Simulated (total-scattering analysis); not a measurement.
# The diamond-type solid solution Ge₀.₇₄Si₀.₂₆ from 200 to 2350 K: peaks of G(r) and thermal motion

512 atoms of the diamond-type solid solution Ge₀.₇₄Si₀.₂₆ were heated step by step at zero pressure. The method: classical molecular dynamics, Tersoff potential (Tersoff, Phys. Rev. B 39, 5566 (1989)). On the left stands the X-ray G(r) at three temperatures, each an average over 5.2 ps, on the right the mean square displacement along one direction. The run at 3650 K is left out, neither a sound crystal nor a full liquid.

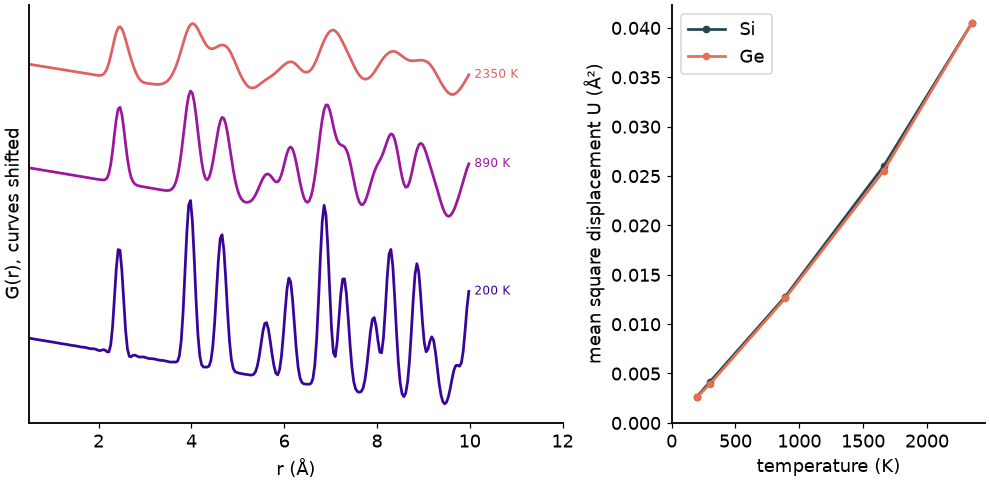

The peaks of G(r) are the distances between atoms; small ripples between them can come from the limited range of Q. Heating makes them wider and lower, since every atom swings further: U of Ge grows from 0.0026 Å² at 200 K to 0.040 Å² at 2350 K. Over that range T rises 11.8-fold and U between 15.2-fold (Si) and 15.5-fold (Ge), more than in proportion, since the vibrations aren't quite harmonic. The motion is classical, so U goes to zero with the temperature; real atoms keep their zero-point motion. None of the runs shown melted in its few picoseconds. A small perfect crystal without a surface can be heated well beyond its melting point before it melts.

Values given without a source come from calculations.

Cost of the run (LAMMPS, dynamics of 58500 steps in all, Si133Ge379, 512 atoms): 47 s of wall time on 1 thread of Intel Xeon Platinum 8488C (Sapphire Rapids), shared host.
